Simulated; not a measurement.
# Quasi-harmonic thermodynamics of AlAs (F-43m), part 2 of 3

How much does AlAs expand with temperature?

Measurements to reproduce:
- heat capacity C_P per formula unit 45.8 J/mol/K and bulk modulus 77 GPa near room temperature (given in “High-Throughput Prediction of Finite-Temperature Properties using the Quasi-Harmonic Approximation”, 2016, arXiv:1603.06924)

DFT LDA, scalar-relativistic, plane waves, PAW.

So far. Step 4 (Tight relaxation): The residual pressure is -6.2e-5 GPa, small enough for phonons. Step 5 (Relaxing at another setting): The residual pressure is -6.5e-4 GPa, small enough for phonons. The relaxed cell has a = 5.629 Å (conventional setting).

## (6) Phonons on strained cells, cutoff 550 eV, k-mesh 8×8×8

Thermal expansion follows from how the free energy of the vibrations (and of the electrons in a metal) changes with strain, so the program makes strained cells, their phonons and a fit in one run.

input.yaml reads:

```yaml
crystal:
  lattice:
    - [0.0, 2.8145445165, 2.8145445165]
    - [2.8145445165, 0.0, 2.8145445165]
    - [2.8145445165, 2.8145445165, 0.0]
  atoms:
    - { symbol: Al, position: [0.0, 0.0, 0.0] }
    - { symbol: As, position: [0.25, 0.25, 0.25] }
kpoints:
  mp_grid: { grid: [8, 8, 8] }
hamiltonian:
  xc: lda
scf:
  occupations: { method: fixed }
  lower_state_search: "off"
output:
  eigenvalues: true
basis:
  ecutwfc: 550.0
phonons:
  method: dfpt
  qmesh: [4, 4, 4]
  temperatures: { t_max: 800.0, t_step: 50 }
  thermal_expansion: {}
```

Started as:

```console
$ dft run input.yaml --threads 4 --pin off --max-ram 16384MiB --backend cpu --events-out ev --progress --plain --runs-dir out
```

Numbers of over 12 decimals in the logs are rounded to 6 here.

What it wrote:

```text
Warning: phonons: the dynamical matrix that this run interpolates holds no multipole term above the dipole-dipole one, and a site of this crystal is no centre of inversion, so its interpolated transverse optical and acoustic branches and sound speeds can stay off near Gamma, and the density of states and the thermodynamics with them. What a run solves at a wave vector of phonons.qpoints, Gamma apart, where the deck admits one, is free of this, and under fd what a larger phonons.supercell samples
[...]
Crystal: 2 atoms, lattice volume = 44.592 Å³
Basis set: ecut = 550 eV, 1291 PW (Γ), exchange–correlation on 64×64×64 points (8 copies of the dense FFT grid, shifted against one another)
Bands: 13, of which v1, the nominal top of the filled ones, is band 9 counted from 1 (8 counted from 0)
Symmetry: 24 space group operations
[...]
k-points: 29 of 512 (time reversal used)
[...]
SCF iter   1: F=—  HF=-5287.492457 eV  |F-HF|=—  |Δ(HF+E_count)|=         —  Δρ=3.98e-3  dr2=3.76e-3  ethr=1.77e-3  ⟨swp⟩=4.9  Hψ=1958  notcnv=0  defer=49
[...]
SCF iter   8: F=-5287.491241 eV  HF=-5287.491241 eV  |F-HF|=5.46e-12  |Δ(HF+E_count)|=  7.28e-12  Δρ=1.68e-7  dr2=6.09e-12  ethr=1.00e-12  ⟨swp⟩=6.9  Hψ=2026  notcnv=0
SCF 1 converged in 8 iterations: F = -5287.491241 eV  dr2 = 6.09e-12
[...]
relax step   1: F+E_penalty+E_count = -5287.49124118 eV  Δ(F+E_penalty+E_count) = +0.000e0 eV  max|allowed force component| = 1.006e-16 eV/Å  Δτ_max = 0.0000 Å  (8 SCF iters, accepted)
SCF converged after 8 iterations
Free energy (F): -5287.491241 eV
[...]
Internal energy: -5287.491241 eV  (E = F + TS)
E sigma→0 (E₀):  -5287.491241 eV
Fermi energy:    6.306021 eV
[...]
--- Stress (GPa, compression-positive) ---
       -0.000652       0.000000      -0.000000
       -0.000000      -0.000652       0.000000
       -0.000000       0.000000      -0.000652
  P = ⅓ Tr σ = -0.0007 GPa (-0.007 kbar)
--- Band table (eV; the first three rows and the last of 29) ---
  k-point 0: bands = [... 5 lower, -5.6979, 6.3060, 6.3060, 6.3060, 8.2875, 10.6022, 10.6022, 10.6022]
  k-point 1: bands = [... 5 lower, -5.5427, 4.8470, 6.1433, 6.1433, 9.0568, 10.8863, 10.8863, 10.9902]
  k-point 2: bands = [... 5 lower, -5.1119, 2.8631, 5.8230, 5.8230, 8.8721, 11.2226, 11.2226, 12.7299]
  k-point 28: bands = [... 5 lower, -3.6657, 1.1725, 3.0529, 3.4213, 10.5669, 11.9650, 11.9913, 12.3128]
── thermal expansion: 3 new cells, 3 in all ──
thermal expansion: relaxation of cell 2
thermal expansion: relaxation of cell 3
── thermal expansion: 2 new cells, 5 in all ──
thermal expansion: relaxation of cell 4
thermal expansion: phonons of cell 4
thermal expansion: relaxation of cell 5
thermal expansion: phonons of cell 5
── thermal expansion: 5 new cells, 10 in all ──
thermal expansion: relaxation of cell 6
thermal expansion: relaxation of cell 7
thermal expansion: relaxation of cell 8
thermal expansion: relaxation of cell 9
thermal expansion: relaxation of cell 10
thermal expansion: phonons of cell 6
thermal expansion: phonons of cell 7
--- Relaxed structure (1 steps of the walk, 1 accepted, 0 SCFs on fresh bases) ---
  F+E_penalty+E_count = -5287.49124118 eV   max|allowed force component| = 1.006e-16 eV/Å
  atoms:
    - { symbol: Al, position: [0.0, 0.0, 0.0] }
    - { symbol: As, position: [0.25, 0.25, 0.25] }
--- Thermal expansion: 10 cells in 3 rounds, 0 GPa ---
  no lower state was looked for at cell 4: scf.lower_state_search: off
  without vibrations: a 3.98036, b 3.98036, c 3.98036 Å, V 44.5914 Å³, B 75.57 GPa
  at 0 K: a 3.98610, b 3.98610, c 3.98610 Å, V 44.7845 Å³, B 74.50 GPa
  zero-point expansion: a +0.144, b +0.144, c +0.144, V +0.433 %
      T/K        a/Å        b/Å        c/Å       V/Å³ | expansion of a, b, c, V (1e-6/K)   | that of V in the mean from 25 °C | C_P, C_V (J/mol K of the cell) | B_T, B_S (GPa)
     0.00    3.98610    3.98610    3.98610    44.7845 |    0.00    0.00    0.00    0.00 |    4.80 |     0.000     0.000 |    74.50    74.50
   100.00    3.98593    3.98593    3.98593    44.7791 |    0.18    0.18    0.18    0.55 |    7.82 |    23.370    23.370 |    74.26    74.26
   200.00    3.98661    3.98661    3.98661    44.8018 |    2.89    2.89    2.89    8.66 |   10.65 |    38.438    38.408 |    73.56    73.62
   298.15    3.98800    3.98800    3.98800    44.8487 |    4.06    4.06    4.06   12.18 |       - |    44.073    43.986 |    72.74    72.89
   350.00    3.98887    3.98887    3.98887    44.8783 |    4.40    4.40    4.40   13.21 |   12.73 |    45.590    45.470 |    72.30    72.49
   450.00    3.99072    3.99072    3.99072    44.9407 |    4.83    4.83    4.83   14.50 |   13.52 |    47.312    47.129 |    71.42    71.70
   550.00    3.99271    3.99271    3.99271    45.0079 |    5.11    5.11    5.11   15.33 |   14.10 |    48.260    48.013 |    70.55    70.91
   650.00    3.99479    3.99479    3.99479    45.0784 |    5.32    5.32    5.32   15.95 |   14.56 |    48.848    48.536 |    69.67    70.12
   750.00    3.99695    3.99695    3.99695    45.1515 |    5.49    5.49    5.49   16.46 |   14.95 |    49.249    48.869 |    68.79    69.33
   800.00    3.99806    3.99806    3.99806    45.1890 |    5.57    5.57    5.57   16.70 |   15.12 |    49.406    48.991 |    68.36    68.93
  the static fit leaves 0.001 meV an atom of the energies and, of the stresses, 0.000 GPa of each cell's largest along a strain (root mean squares over the cells), whose Pulay part it has at -0.007 GPa
  vibrations' free energy: its fit passes through its cells
  the electrons' free energy at temperature is not in it: every band gap is over 0.83 eV
  free energies summed between the sampled wave vectors
  estimated error of the fitted expansion in any direction: up to 0.018e-6/K, at 800 K, with few degrees of freedom (an estimate, not a bound: it was exceeded on models of known expansion)
  by sums over the sampled wave vectors an expansion of the volume parts by up to 0.78e-6/K
  by a static energy of one degree less an expansion of the volume parts by up to 0.00e-6/K
  band gaps on the cells' k-points are 1.272 to 1.375 eV
```

Wall time 6.6 min (4 threads of Arm Neoverse V2, shared host); peak memory 1.2 GiB; 25 min of CPU time.

This step gave:

```yaml
pressure: -6.52e-4 GPa
volume_expansion_coefficient_at_298_k: 12.18 1e-6/K
c_p_at_298_k: 22.04 J/mol-atom/K
entropy_at_298_k: 27.43 J/mol-atom/K
isothermal_bulk_modulus_at_298_k: 72.74 GPa
grueneisen_parameter_at_298_k: 0.5442
volume_at_298_k: 22.42 Å³/atom
principal_linear_expansion_coefficients_at_298_k: 4.061, 4.061, 4.061 1e-6/K
```

Strained cells of the study; zero-point energy where phonons were solved; the pressures are stresses at a fixed cutoff and can carry an offset from the finite basis. Expansion cells, by row:

| cell | \|a\| (Å) | \|b\| (Å) | \|c\| (Å) | V (Å³/atom) | E - E_lowest (meV/atom) | pressure, compression positive (GPa) | gap (eV) | zero-point energy (meV/atom) |
| --- | --- | --- | --- | --- | --- | --- | --- | --- |
| 1 | 3.98 | 3.98 | 3.98 | 22.3 | 0.001 | -0.008 | 1.323 | - |
| 2 | 4.012 | 4.012 | 4.012 | 22.84 | 2.952 | -1.724 | 1.362 | - |
| 3 | 3.949 | 3.949 | 3.949 | 21.77 | 3.058 | 1.892 | 1.282 | - |
| 4 | 3.981 | 3.981 | 3.981 | 22.3 | 0 | -0.024 | 1.323 | 43.95 |
| 5 | 4.001 | 4.001 | 4.001 | 22.64 | 1.2 | -1.118 | 1.348 | 43.28 |
| 6 | 3.99 | 3.99 | 3.99 | 22.46 | 0.27 | -0.543 | 1.335 | 43.64 |
| 7 | 4.009 | 4.009 | 4.009 | 22.77 | 2.319 | -1.536 | 1.358 | 43.01 |
| 8 | 3.941 | 3.941 | 3.941 | 21.64 | 4.744 | 2.384 | 1.272 | - |
| 9 | 3.961 | 3.961 | 3.961 | 21.97 | 1.156 | 1.142 | 1.298 | - |
| 10 | 4.023 | 4.023 | 4.023 | 23.01 | 5.139 | -2.241 | 1.375 | - |

Quasi-harmonic; a, b, c are the run's own cell vectors. Expansion, by row:

| T (K) | a (Å) | b (Å) | c (Å) | alpha (deg) | beta (deg) | gamma (deg) | cell volume (Å³/cell) | alpha_a (1e-6/K) | alpha_b (1e-6/K) | alpha_c (1e-6/K) | alpha_V (1e-6/K) | C_P (J/mol-atom/K) | C_V (J/mol-atom/K) | S (J/mol-atom/K) | B_T (GPa) | B_S (GPa) | Grueneisen | extrapolation | fit error (1e-6/K) |
| --- | --- | --- | --- | --- | --- | --- | --- | --- | --- | --- | --- | --- | --- | --- | --- | --- | --- | --- | --- |
| 0 | 3.986 | 3.986 | 3.986 | 60 | 60 | 60 | 44.78 | 0 | 0 | 0 | 0 | 0 | 0 | 0 | 74.5 | 74.5 | - | 0 | 0 |
| 50 | 3.986 | 3.986 | 3.986 | 60 | 60 | 60 | 44.78 | -0.81 | -0.81 | -0.81 | -2.43 | 5.362 | 5.361 | 2.591 | 74.46 | 74.46 | -0.454 | 0 | 0 |
| 100 | 3.986 | 3.986 | 3.986 | 60 | 60 | 60 | 44.78 | 0.18 | 0.18 | 0.18 | 0.55 | 11.69 | 11.69 | 8.339 | 74.26 | 74.26 | 0.047 | 0 | 0 |
| 150 | 3.986 | 3.986 | 3.986 | 60 | 60 | 60 | 44.79 | 1.77 | 1.77 | 1.77 | 5.3 | 16.33 | 16.32 | 14.02 | 73.94 | 73.96 | 0.324 | 0 | 0 |
| 200 | 3.987 | 3.987 | 3.987 | 60 | 60 | 60 | 44.8 | 2.89 | 2.89 | 2.89 | 8.66 | 19.22 | 19.2 | 19.15 | 73.56 | 73.62 | 0.447 | 0 | 0.01 |
| 250 | 3.987 | 3.987 | 3.987 | 60 | 60 | 60 | 44.82 | 3.6 | 3.6 | 3.6 | 10.81 | 20.97 | 20.94 | 23.64 | 73.15 | 73.25 | 0.51 | 0 | 0.01 |
| 298.1 | 3.988 | 3.988 | 3.988 | 60 | 60 | 60 | 44.85 | 4.06 | 4.06 | 4.06 | 12.18 | 22.04 | 21.99 | 27.43 | 72.74 | 72.89 | 0.544 | 0 | 0.01 |
| 300 | 3.988 | 3.988 | 3.988 | 60 | 60 | 60 | 44.85 | 4.08 | 4.08 | 4.08 | 12.23 | 22.07 | 22.02 | 27.57 | 72.73 | 72.87 | 0.545 | 0 | 0.01 |
| 350 | 3.989 | 3.989 | 3.989 | 60 | 60 | 60 | 44.88 | 4.4 | 4.4 | 4.4 | 13.21 | 22.8 | 22.73 | 31.03 | 72.3 | 72.49 | 0.568 | 0 | 0.01 |
| 400 | 3.99 | 3.99 | 3.99 | 60 | 60 | 60 | 44.91 | 4.65 | 4.65 | 4.65 | 13.94 | 23.3 | 23.22 | 34.11 | 71.86 | 72.1 | 0.583 | 0 | 0.01 |
| 450 | 3.991 | 3.991 | 3.991 | 60 | 60 | 60 | 44.94 | 4.83 | 4.83 | 4.83 | 14.5 | 23.66 | 23.56 | 36.87 | 71.42 | 71.7 | 0.595 | 0 | 0.02 |
| 500 | 3.992 | 3.992 | 3.992 | 60 | 60 | 60 | 44.97 | 4.98 | 4.98 | 4.98 | 14.95 | 23.92 | 23.82 | 39.38 | 70.99 | 71.31 | 0.603 | 0 | 0.02 |
| 550 | 3.993 | 3.993 | 3.993 | 60 | 60 | 60 | 45.01 | 5.11 | 5.11 | 5.11 | 15.33 | 24.13 | 24.01 | 41.67 | 70.55 | 70.91 | 0.61 | 0 | 0.01 |
| 600 | 3.994 | 3.994 | 3.994 | 60 | 60 | 60 | 45.04 | 5.22 | 5.22 | 5.22 | 15.65 | 24.29 | 24.15 | 43.78 | 70.11 | 70.51 | 0.616 | 0 | 0.01 |
| 650 | 3.995 | 3.995 | 3.995 | 60 | 60 | 60 | 45.08 | 5.32 | 5.32 | 5.32 | 15.95 | 24.42 | 24.27 | 45.73 | 69.67 | 70.12 | 0.621 | 0 | 0.01 |
| 700 | 3.996 | 3.996 | 3.996 | 60 | 60 | 60 | 45.11 | 5.4 | 5.4 | 5.4 | 16.21 | 24.53 | 24.36 | 47.54 | 69.23 | 69.72 | 0.626 | 0 | 0.01 |
| 750 | 3.997 | 3.997 | 3.997 | 60 | 60 | 60 | 45.15 | 5.49 | 5.49 | 5.49 | 16.46 | 24.62 | 24.43 | 49.24 | 68.79 | 69.33 | 0.63 | 0 | 0.01 |
| 800 | 3.998 | 3.998 | 3.998 | 60 | 60 | 60 | 45.19 | 5.57 | 5.57 | 5.57 | 16.7 | 24.7 | 24.5 | 50.83 | 68.36 | 68.93 | 0.634 | 0 | 0.02 |

Table of expansion coefficient by temperature; values in 1e-6/K:

| temperature (K) | volume | principal 1 |
| --- | --- | --- |
| 0 | 0 | 0 |
| 50 | -2.43 | -0.81 |
| 100 | 0.55 | 0.18 |
| 150 | 5.3 | 1.77 |
| 200 | 8.66 | 2.89 |
| 250 | 10.8 | 3.6 |
| 298 | 12.2 | 4.06 |
| 300 | 12.2 | 4.08 |
| 350 | 13.2 | 4.4 |
| 400 | 13.9 | 4.65 |
| 450 | 14.5 | 4.83 |
| 500 | 14.9 | 4.98 |
| 550 | 15.3 | 5.11 |
| 600 | 15.7 | 5.22 |
| 650 | 15.9 | 5.32 |
| 700 | 16.2 | 5.4 |
| 750 | 16.5 | 5.49 |
| 800 | 16.7 | 5.57 |

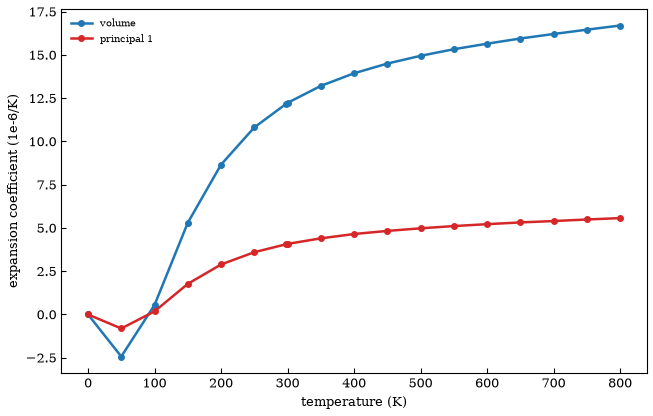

Expansion coefficient, plotted against temperature.

At 298 K the volume expansion is 12.2 × 10⁻⁶/K and B_T is 72.7 GPa.

[end of part 2 of 3]

[Logs are printed without paths, hosts, clocks, repeated set-up lines and the standing remarks that a program may print on its own settings, such as how far it seeks lower states.]

[Hosts, paths, dates, database ids (printed as entryN), source tags and the programs' standing remarks are cut or masked in the printed files.]

[A step with changed settings may run another functional than the one named; its input shows which.]
